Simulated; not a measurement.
# The self-interstitial Si_i (6-fold void) in Si3N4 (P6_3/m) at charge 0, part 2 of 2

Wanted: the geometry of Si_i (6-fold void) at charge 0 in Si3N4 (P6_3/m), and the states that it brings. We take a cell of 126 host atoms with 1 Si put in.

Plane-wave PAW DFT, PBEsol; relaxation and single points of a defect supercell.

So far: The starting structure; Geometry, PBEsol.

### Step 2. Geometry, PBEsol (continued)

Level of this step: plane-wave PAW DFT, PBEsol; relaxation of all atoms of a defect supercell; PAW set soft_1.

Relaxation path:

```
step  energy less that of the first step (eV)  largest force component (eV/Å)
   1                                   0.0000                          2.8374
   2                                  -3.2353                          1.8348
   3                                  -5.0259                          0.1546
   4                                  -5.0408                          0.0529
   5                                  -5.0413                          0.0083
```

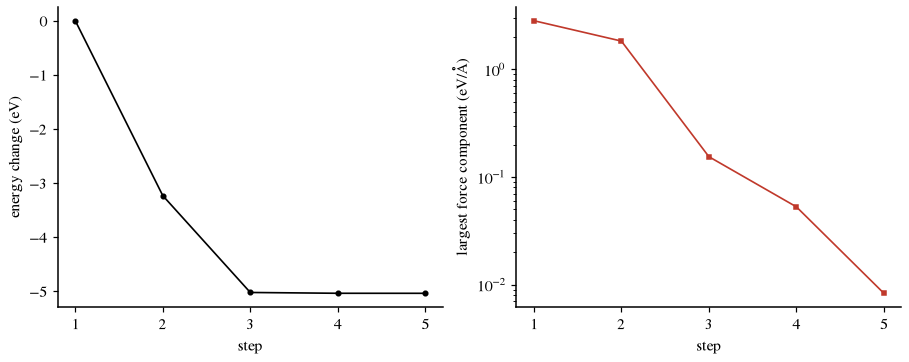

Energy and largest force along the relaxation.

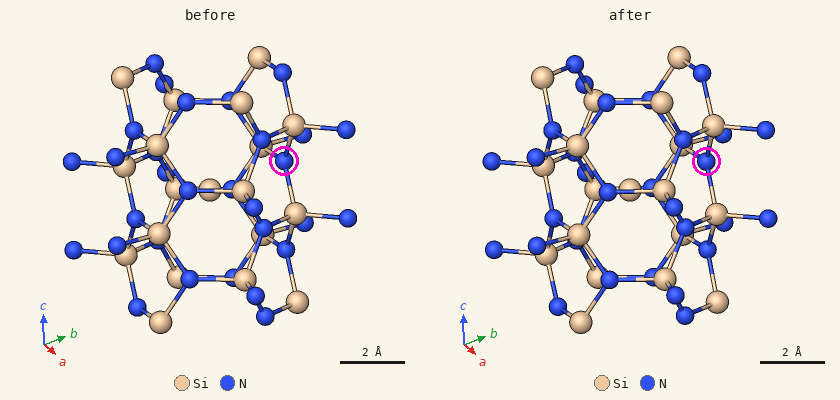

Before and after: the atoms that start within 5 Å of the centre. N121, which moves most, is ringed if it is among them.

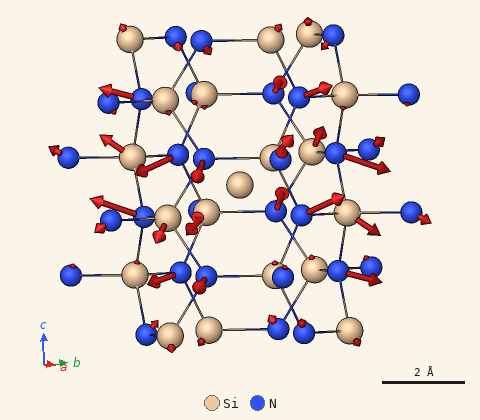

Displacements in the relaxation from the typed sites near the centre, exaggerated, the mean shift taken out; the longest in the cell stands for 0.08 Å.

The atoms that moved most (Å, from the sites as typed, ahead of the random displacement, the mean shift of all atoms taken out):

```csv
atom,dx,dy,dz,length
N121,-0.046,0.063,-0.027,0.083
N117,-0.031,-0.071,-0.027,0.082
N69,0.046,-0.062,0.027,0.082
N76,0.030,0.071,0.027,0.082
N112,0.072,0.009,-0.028,0.077
N84,-0.071,-0.010,0.028,0.077
N70,0.059,0.005,-0.017,0.061
N79,-0.033,0.049,-0.017,0.061
```

The largest force component ends at 0.0083 eV/Å, within the tolerance of 0.02 eV/Å. The energy fell by 5.04 eV, counted from the randomly displaced start.

Neighbours of Si127 at the end:

```
 atom  distance (Å)
  N84         2.576
 N112         2.581
  N76         2.582
 N121         2.583
 N117         2.585
  N69         2.586
Si102         2.828
 Si52         2.829
 Si57         2.832
 Si43         2.832
 Si88         2.833
 Si93         2.834
```

### Step 3. Single point

Defect states can disperse in a cell of this size, so the energy is taken again at a 2×2×2 shifted mesh, on the relaxed structure. This run also reports how far each state near the gap is spread.

The sampling is now a 2×2×2 shifted mesh.

The input, q0.point/input.yaml:

```yaml
crystal:
  checkpoint: "../q0.relax.run"
  host: checkpoint
basis:
  ecutwfc: 420
  xc_grid: 2
hamiltonian:
  xc: pbesol
  pseudopotentials: { kind: paw, paw: { folder: soft_1 }, xc_functional: pbe }
kpoints:
  mp_grid: { grid: [2, 2, 2], shift: [0.5, 0.5, 0.5] }
scf:
  occupations: { method: fermi_dirac, width: 0.01 }
  max_iter: 80
output:
  forces: true
  eigenvalues: true
  charged_corrections:
    epsilon: [4.29, 4.29, 4.37]
    static_epsilon: [8.29, 8.29, 8.25]
    defect_position: [0.0, 1.0, 0.666667]
  eigenstates: { localisation: true }
  populations: true
  band_densities: [{ bands: [v1, v1] }, { bands: [c1, c1] }]
  write_density: true
  write_potential: true
  volumetric_format: npy
checkpoint:
  read: "../q0.relax.run"
  write: "../q0.point.run"
  compress: false
  write_wavefunctions: false
  write_every: 100000
```

On the command line:

```console
$ dft run input.yaml --threads 4 --pin off --max-ram 15073MiB --backend cpu --events-out ev --progress --plain --runs-dir out
```

Numbers of over 12 decimals in the logs are rounded to 6 here.

Output:

```text
[...]
crystal.checkpoint: the structure is that of <dir>, a `relax` run, at its step 5: its result, under pbesol at a charge of 0 e; 127 atoms read, 0 with a starting moment; crystal.structure_sha256 for this input is
[...]
Crystal: 127 atoms, lattice volume = 1318.628 Å³
Basis set: ecut = 420 eV, 25805 PW (Γ), exchange–correlation on 180×180×120 points (8 copies of the dense FFT grid, shifted against one another)
Bands: 417, of which v1, the nominal top of the filled ones, is band 290 counted from 1 (289 counted from 0)
Symmetry: 1 space group operations
[...]
k-points: 4 of 8 (time reversal used)
[...]
Stability of the state it starts from, as read at its close in the unpolarized treatment: not read negative (Ritz values of 1 − χ₀K, real part plus size of imaginary part, from 1.1 to 1.4, by its mixing steps under no symmetry)
[...]
iter 1 solved again at ethr=5.03e-8 eV; its pass at ethr=3.10e-3 eV (dr2=2.91e-4 eV) is discarded
[...]
SCF iter   5: F=-61579.834228 eV  HF=-61579.834228 eV  |F-HF|=2.42e-9  |Δ(HF+E_count)|=   5.46e-9  Δρ=1.07e-6  dr2=1.73e-8  ethr=1.72e-11  ⟨swp⟩=14.8  Hψ=11281  notcnv=0
SCF 1 converged in 5 iterations: F = -61579.834228 eV  dr2 = 1.73e-8
[...]
SCF converged after 5 iterations
Free energy (F): -61579.834228 eV
[...]
Internal energy: -61579.834228 eV  (E = F + TS)
E sigma→0 (E₀):  -61579.834228 eV
Fermi energy:    11.666627 eV
[...]
--- Forces (eV/Å), atoms counted from 1 ---
  atom   1  Si     0.00077750     0.00144310     0.00010730
  atom   2  Si     0.00090073     0.00562544    -0.00023939
  [... 40 atoms left out ...]
  atom  43  Si    -0.00688209     0.00410486     0.00472508
  [... 8 atoms left out ...]
  atom  52  Si     0.00392990    -0.00150341    -0.00287596
  [... 16 atoms left out ...]
  atom  69  N     -0.00344838     0.00084112    -0.00294167
  [... 6 atoms left out ...]
  atom  76  N     -0.00184939     0.00488565     0.00022091
  [... 7 atoms left out ...]
  atom  84  N     -0.00347621     0.00499161    -0.00283758
  [... 3 atoms left out ...]
  atom  88  Si    -0.00385454    -0.00410694    -0.00009162
  [... 23 atoms left out ...]
  atom 112  N      0.00404707    -0.00031391     0.00579327
  [... 4 atoms left out ...]
  atom 117  N      0.00972637    -0.00382954     0.00422789
  [... 3 atoms left out ...]
  atom 121  N      0.00760027    -0.00315427    -0.00220287
  [... 5 atoms left out ...]
  atom 127  Si     0.00472052    -0.00522962    -0.00122783
  max |Σ_I F_I| component: 3.28e-6 eV/Å
--- Band table (eV) ---
[...]
[... further k-points left out ...]
--- Löwdin populations: 127 sites ---
  site symbol       q [e]
     0     Si      2.6448
     1     Si      2.6440
  [... 40 atoms left out ...]
    42     Si      2.6823
  [... 8 atoms left out ...]
    51     Si      2.6825
  [... 16 atoms left out ...]
    68      N      5.8546
  [... 6 atoms left out ...]
    75      N      5.8545
  [... 7 atoms left out ...]
    83      N      5.8537
  [... 3 atoms left out ...]
    87     Si      2.6819
  [... 23 atoms left out ...]
   111      N      5.8542
  [... 4 atoms left out ...]
   116      N      5.8547
  [... 3 atoms left out ...]
   120      N      5.8544
  [... 5 atoms left out ...]
   126     Si      4.1490
  spilling = 0.014144 (of n_electrons = 580.000000)
--- Band densities, each state counted as filled ---
  window                                       electrons  max residual (eV)  cut levels
  bands: [v1, v1]                               2.000000             1.9e-9           0
  bands: [c1, c1]                               2.000000             1.9e-4           0
```

Elapsed: 3.1 min, on 4 threads of Arm Neoverse V2, shared host; peak memory 8.9 GiB.

Under PBEsol at a 2×2×2 shifted mesh the largest force component on this structure is 0.01 eV/Å.

From eigenstates.tsv, first k-point; energies on the run's zero. The participation number counts the atoms that a state is spread over, of 127; bands count from 0.

```csv
spin,band,energy (eV),occupation,participation,largest share on,share
both,284,7.900,2.00,31.5,N66,0.07
both,285,7.902,2.00,31.3,N19,0.05
both,286,7.948,2.00,76.3,N123,0.02
both,287,8.023,2.00,57.0,N108,0.03
both,288,8.291,2.00,7.7,Si127,0.29
both,289,11.219,2.00,3.8,Si127,0.50
both,290,12.119,0.00,7.2,Si127,0.34
both,291,12.148,0.00,7.0,Si127,0.35
both,292,12.791,0.00,96.0,Si57,0.02
both,293,12.798,0.00,102.2,Si93,0.02
both,294,12.902,0.00,99.2,Si47,0.01
```

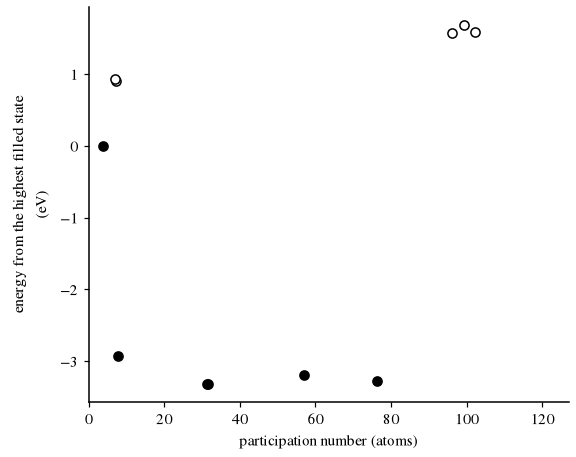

States next to the filling edge at the first k-point: energy against spread. Filled marks are occupied, open marks empty.

Under PBEsol at the first k-point of a 2×2×2 shifted mesh, the highest filled state is spread over 4 of 127 atoms, and the lowest empty one, 0.90 eV above it, is spread over 7 of 127 atoms.

Löwdin populations of the atoms near the centre, and their excess over far atoms of the same element, which can also hold differences between inequivalent host sites (the log counts sites from 0):

```
 atom  distance from the centre (Å)  electrons  excess
Si127                          0.00      4.149   1.505
 N112                          2.58      5.854  -0.049
  N76                          2.58      5.854  -0.049
  N84                          2.58      5.854  -0.050
 N121                          2.58      5.854  -0.049
  N69                          2.59      5.855  -0.049
 N117                          2.59      5.855  -0.049
 Si88                          2.83      2.682   0.038
```

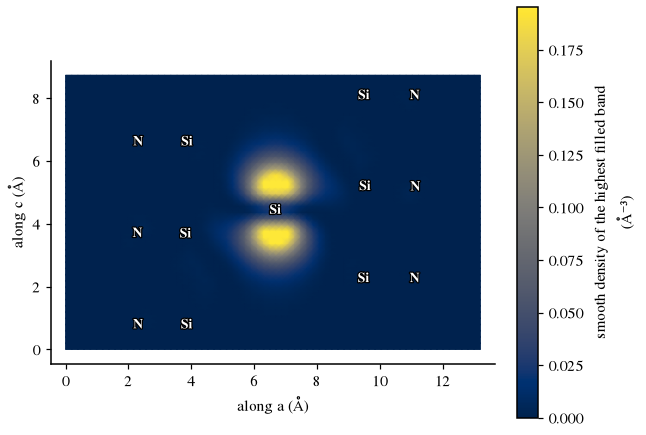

Smooth density of the highest filled band in the ac plane at fractional y = 0.000, through the centre, with atoms of Si and N within 0.45 Å of it.

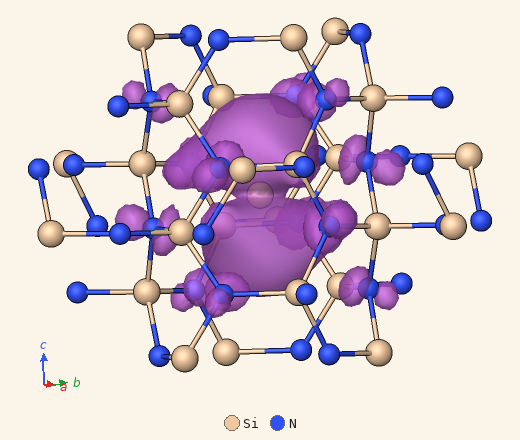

Surface of smooth density of the highest filled band = 0.013 Å⁻³, which holds about 70 % of the integral of its size. Atoms within 5.5 Å of the centre are drawn.

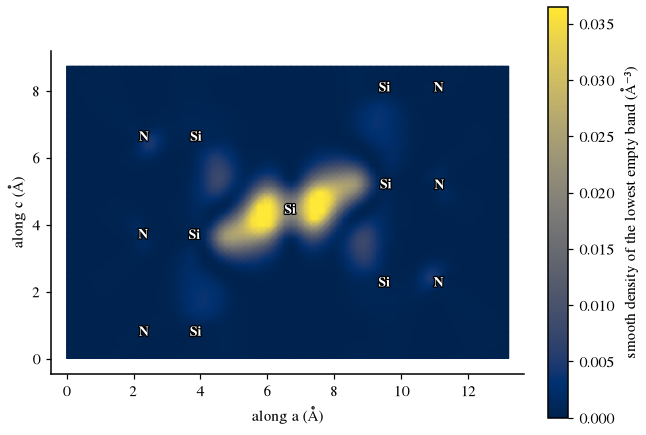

Smooth density of the lowest empty band in the ac plane at fractional y = 0.000, through the centre, with atoms of Si and N within 0.45 Å of it.

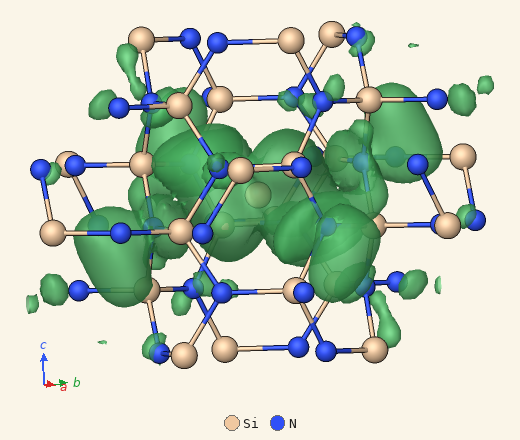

Surface of smooth density of the lowest empty band = 0.0059 Å⁻³, which holds about 70 % of the integral of its size. Atoms within 5.5 Å of the centre are drawn.

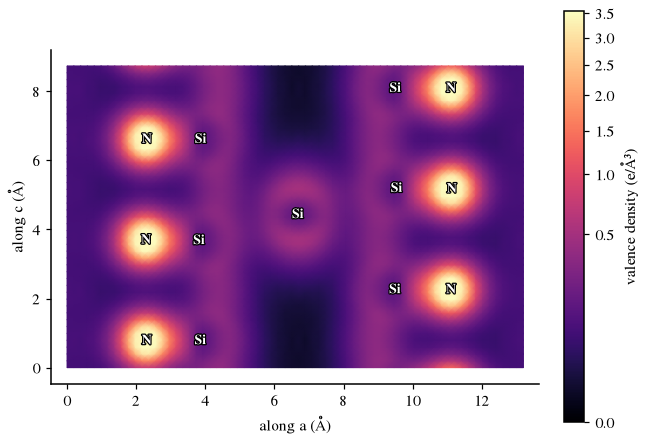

Valence density in the ac plane at fractional y = 0.000, through the centre, with atoms of Si and N within 0.45 Å of it. It is the smooth field of the valence electrons, not physical close to the nuclei. The colour scale is stretched toward low values.

### Step 4. Results

| Quantity | Value |
| --- | --- |
| charge | 0 |
| total moment | none, the run has no spin polarisation |
| energy gained in the first finished relaxation of this state as set up | 5.04 eV, from the start as set up |
| largest displacement from the places given at the start | 0.08 Å |
| neighbours of Si127 | N 2.58, N 2.58, N 2.58, N 2.58, N 2.58, N 2.59 Å |
| highest filled state at the first k-point | spread over 4 of 127 atoms |
| lowest empty state at the first k-point | 0.90 eV above it, spread over 7 of 127 atoms |

At charge 0 the cell relaxes by 5.04 eV from its start (a figure that depends in part on that start) in its first finished relaxation; after the last one (PBEsol) atoms stand up to 0.08 Å from the places given at the start; at the first k-point the highest filled state is spread over 4 of 127 atoms and the lowest empty one lies 0.90 eV above it. The energy fell by 5.041 eV from the randomly displaced start; against the sites as typed, N121 ends farthest off, by 0.08 Å, once the mean shift is taken out. Limits: the images are only 8.7 Å apart; PBEsol makes the gap too small and tends to spread out bound carriers.

[Logs are printed without paths, hosts, clocks, repeated set-up lines and the standing remarks that a program may print on its own settings, such as how far it seeks lower states.]

[Hosts, paths, dates, database ids (printed as entryN), source tags and the programs' standing remarks are cut or masked in the printed files.]

[A defect's name tells the site on which it was built; relaxed atoms can leave that site.]

[For some hosts the program warned that the k-mesh of the response run may be too coarse for force constants and the static dielectric constant; such warnings are not shown here.]
